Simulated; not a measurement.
Density-of-states calculation of CrTe (part 1 of 3)

The run: density-of-states calculation of CrTe (P6₃/mmc, 4 atoms in the cell). Method and program: DFT HSE06 form with exact-exchange fraction 0.35, screening 0.3 1/A, scalar-relativistic, plane waves, PAW, spin-polarised.

The structure derives from an entry of the Crystallography Open Database. Figures and captions count atoms from 1; the log counts them from 0 in places.

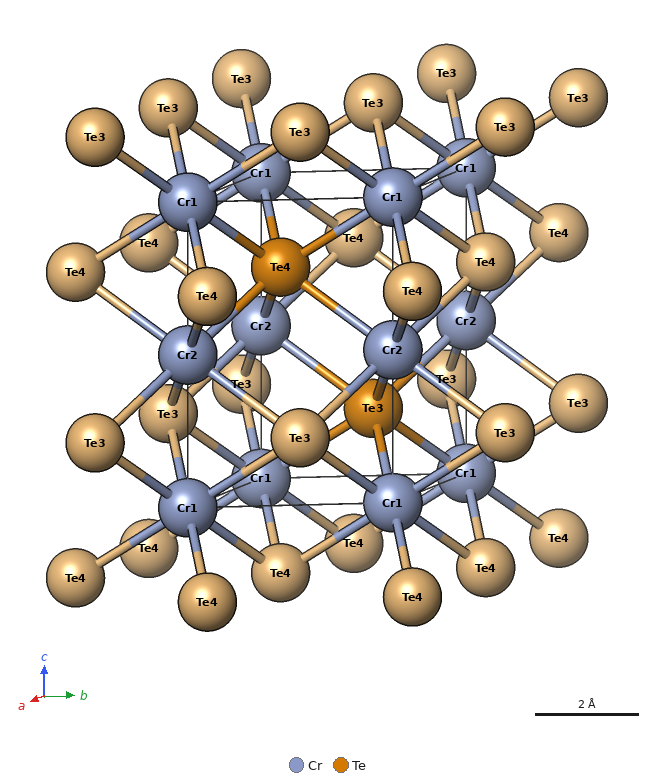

Fig. 1: The structure (ball-and-stick view of the cell of the calculation, seen slightly off an axis; neighbours outside the cell are drawn fainter; atoms are numbered from 1 in the order of the input). An atom can appear more than once, as a periodic image.

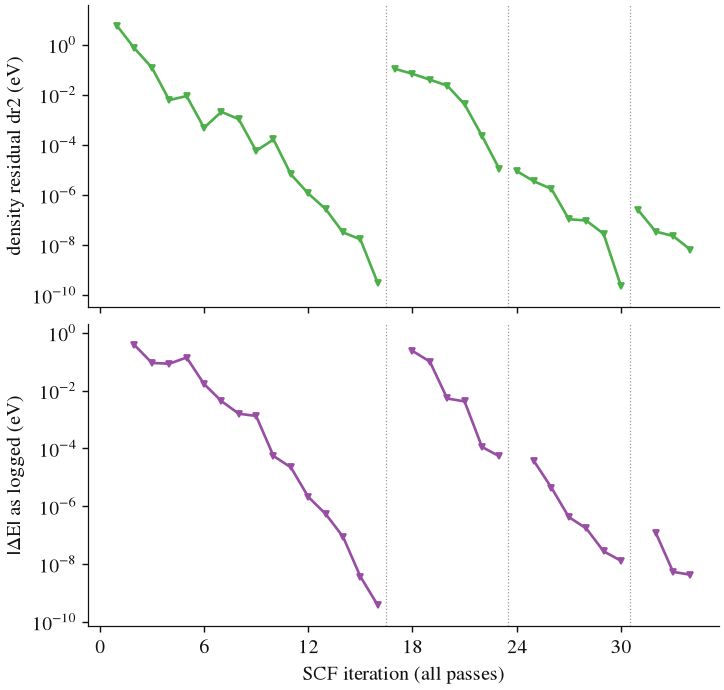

Fig. 2: Convergence of the self-consistent field: density residual dr2 and size of the energy change against the SCF iteration. The run starts with a semilocal functional; after that each stretch between dotted lines is one SCF of the hybrid functional between two exact rebuilds of the exchange operator by the outer loop. Early passes are stopped at a loose threshold. The passes take 16, 7, 7 and 4 iterations.

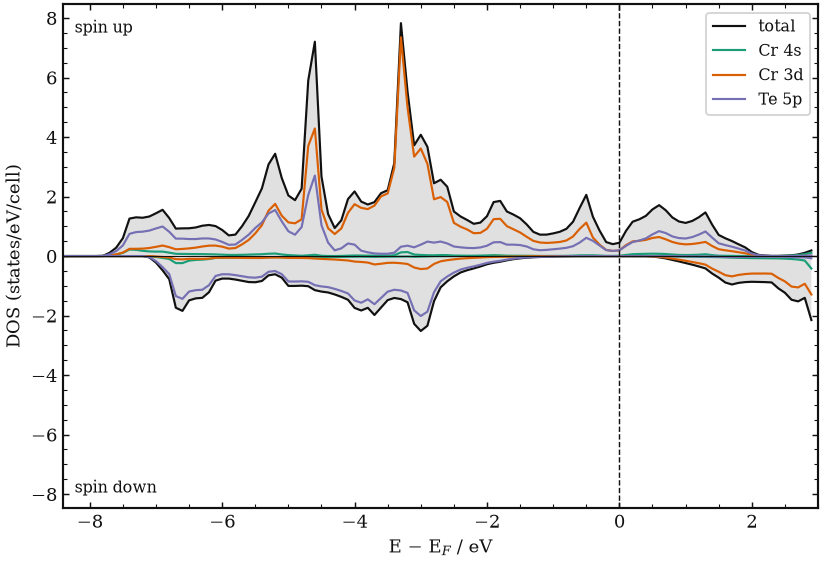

Fig. 3: Density of states (projected on Löwdin-orthogonalised atomic shells), with energies from the Fermi level.

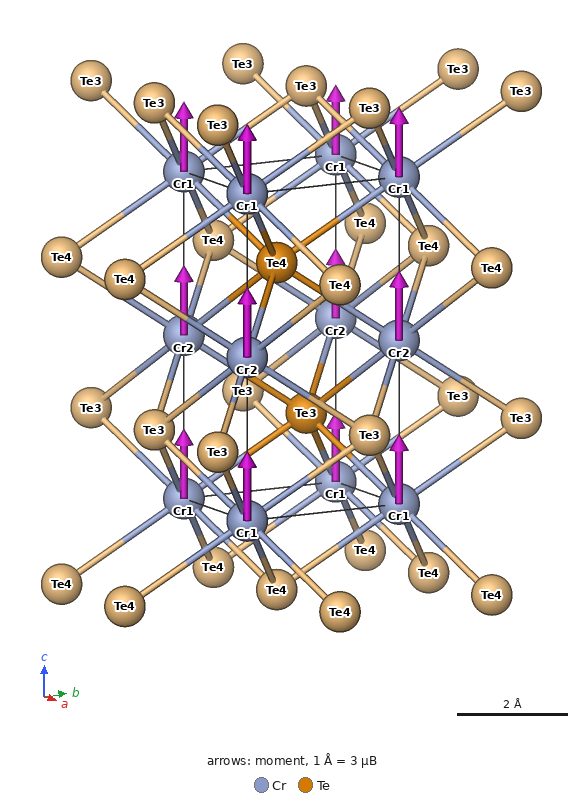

Fig. 4: Magnetic moments of the sites as pink arrows (ball-and-stick view of the cell of the calculation, seen slightly off an axis; neighbours outside the cell are drawn fainter; atoms are numbered from 1 in the order of the input); small moments hardly show. The run is collinear, so the axis drawn is arbitrary. Site moments: Cr1, Cr2 (3.88 μB); Te3, Te4 (−0.19 μB). They are counted near the atoms and needn't add up to the moment of the cell.

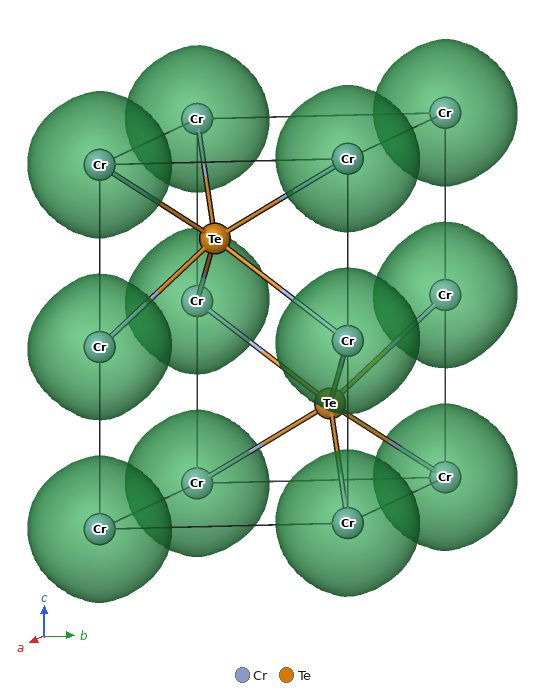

Fig. 5: Isosurfaces of the spin density (up minus down) at +0.1 (green) and −0.1 e/Å³ (red), seen slightly off an axis. Sticks mark near contacts. The outline is the cell set on symmetry axes. The cell of the calculation (4 atoms) carries 8.0 μB net. Only one sign reaches the isovalue. Core electrons are frozen (PAW), so the fields are smoothed inside the atomic spheres.

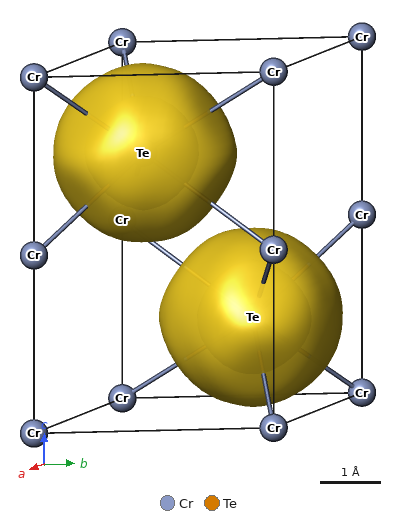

Fig. 6: Isosurface of the electron localisation function at 0.5 (yellow), seen slightly off an axis. Core shells and regions of very low density are left out. Sticks mark near contacts. The outline is the cell set on symmetry axes. Values along the shortest contacts: Cr–Te (2.78 Å): the ELF is about 0.60 at the midpoint.

These pictures come from the run below.

Input file
```yaml
crystal:
  lattice:
    - [4.045015861, 0.0, 0.0]
    - [-2.0225079305, 3.5030864944, 0.0]
    - [0.0, 0.0, 6.0159673085]
  atoms:
    - { symbol: Cr, position: [0.0, 0.0, 0.0], spin: 4.0 }
    - { symbol: Cr, position: [0.0, 0.0, 0.5], spin: 4.0 }
    - { symbol: Te, position: [0.3333333333, 0.6666666667, 0.25] }
    - { symbol: Te, position: [0.6666666667, 0.3333333333, 0.75] }
basis:
  ecutwfc: 420
  ecutrho_ratio: 4
kpoints:
  mp_grid: { grid: [6, 6, 4] }
hamiltonian:
  xc: { preset: hse06, exx: { coeff: 0.35, omega: 0.3 } }
scf:
  occupations: { method: gaussian, width: 0.05 }
  n_extra_bands: 18
output:
  forces: true
  stress: true
  eigenvalues: true
  populations: true
  dos: { projected: true, de: 0.02 }
  write_density: true
  write_potential: true
  elf: true
  volumetric_format: npy
magnetization:
  spin_polarized: true
```

Run as:
```bash
dft run input.yaml --threads 4 --pin off --max-ram 8192MiB --backend cpu --events-out ev --progress --plain --runs-dir out
```

What the program printed
```
Warning: output.stress: scf.convergence.dr2_threshold = 1e-7 eV (the SCF's general default) is looser than the 4e-10 eV advised for a printed stress (1e-10 eV for each atom of the cell: 4). What an SCF threshold leaves in a stress goes as its square root, and in the free energy as the threshold itself, and one threshold admits the most on a small cell: of the crystals measured, under no hybrid functional and no lock of the moments, on runs that ended without the residual-converged pass, on stresses that held no estimate of that error, the worst erred by over 100 MPa in a component at 1e-7 eV an atom and by under 5 at 1e-10. Set scf.convergence.dr2_threshold to 4e-10 eV or tighter. The threshold is an SCF's pass mark: one that does not reach it within its budget of iterations ends unconverged, or closes short of it on a stop that the run arms, and scf.convergence.dr2_threshold's page says what that costs each kind of run
Warning: output.stress: scf.exx.energy_threshold = 1e-6 eV is looser than the 4e-8 eV advised for a stress under a hybrid functional (1e-8 eV for each atom of the cell: 4). Every SCF of the exchange loop can meet its threshold on dr2 while the loop round them stops early: no threshold on dr2 bounds what that leaves in the stress. Set scf.exx.energy_threshold to 4e-8 eV or tighter. The threshold is the loop's pass mark: a loop that does not reach it within its budget of cycles ends unconverged, and scf.exx.energy_threshold's page has the law
scf.n_extra_bands = 18 over 30 filled bands (N_el = 60.0): the run solves 48 bands
Engine: dft, aarch64-unknown-linux-gnu
Pseudopotentials: kind: paw
Pseudopotential: Cr, paw, valence charge 14, recommended cutoff 420 eV (normal), Cr.paw
Pseudopotential: Te, paw, valence charge 16, recommended cutoff 420 eV (normal), Te.paw
Functional definition: unnamed
  parameter a_1 = 0.35
  parameter omega_1 = 0.3/angstrom
  exchange = pbe_x + (-a_1)*pbe_x_sr(omega_1) + a_1*exact_x_sr(omega_1)
  correlation = pbe_c
Crystal: 4 atoms, lattice volume = 85.247 Å³
Basis set: ecut = 420 eV, 1665 PW (Γ), exchange–correlation on 60×60×90 points (8 copies of the dense FFT grid, shifted against one another)
Bands: 48, of which v1, the nominal top of the filled ones, is band 30 counted from 1 (29 counted from 0)
Symmetry: 24 space group operations
Space group: P63/mmc (ITA 194), of the structure as read, at distance tolerance 4.4e-5 Å
Magnetic group: BNS 194.263 (UNI 1493), of the structure as read, at distance tolerance 4.4e-5 Å
k-points: 21 of 144
Non-local potential: Cr, projectors of the file, l = 0: 3, l = 1: 2, l = 2: 3, l = 3: 1
Non-local potential: Te, projectors of the file, l = 0: 2, l = 1: 2, l = 2: 2, l = 3: 2
PAW form: soft (Blöchl's): semilocal exchange-correlation on the pseudo side does not see the compensation charge
PAW frozen core: Cr, regenerated for the run's functional, and the local potential with it (the file was generated under x = pbe(κ = 0.804, μ = 0.2195149727645171), c = pbe(β = 0.06672455060314922))
PAW frozen core: Te, regenerated for the run's functional, and the local potential with it (the file was generated under x = pbe(κ = 0.804, μ = 0.2195149727645171), c = pbe(β = 0.06672455060314922))
PAW one-centre angular grid: Cr, 590 points (default); XC on 64 Gauss nodes
PAW one-centre angular grid: Te, 590 points (default); XC on 64 Gauss nodes
Initial density: superposition of atomic densities (chi_scale 0.1, normalization cell)
Starting moments: Σ|m| = 8 μB on 2 of 4 sites
Initial wavefunctions: pseudopotential atomic-orbital guess
Functional: x = pbe(κ = 0.804, μ = 0.2195149727645171), c = pbe(β = 0.06672455060314922), warm-up for x = pbe(κ = 0.804, μ = 0.2195149727645171) + 0.35 (exact − pbe) at short range (hse, ω = 0.3 Å⁻¹), c = pbe(β = 0.06672455060314922)
iter 1 solved again at ethr=9.30e-3 eV; its pass at ethr=1.00e-1 eV (dr2=5.58e0 eV) is discarded
```

Run time: the run behind this (4 atoms in its input) took 85 s of wall time on 4 threads of Arm Neoverse V2, with a peak memory of 2.6 GiB. The host was shared, so the time is rough. The program was a development build.
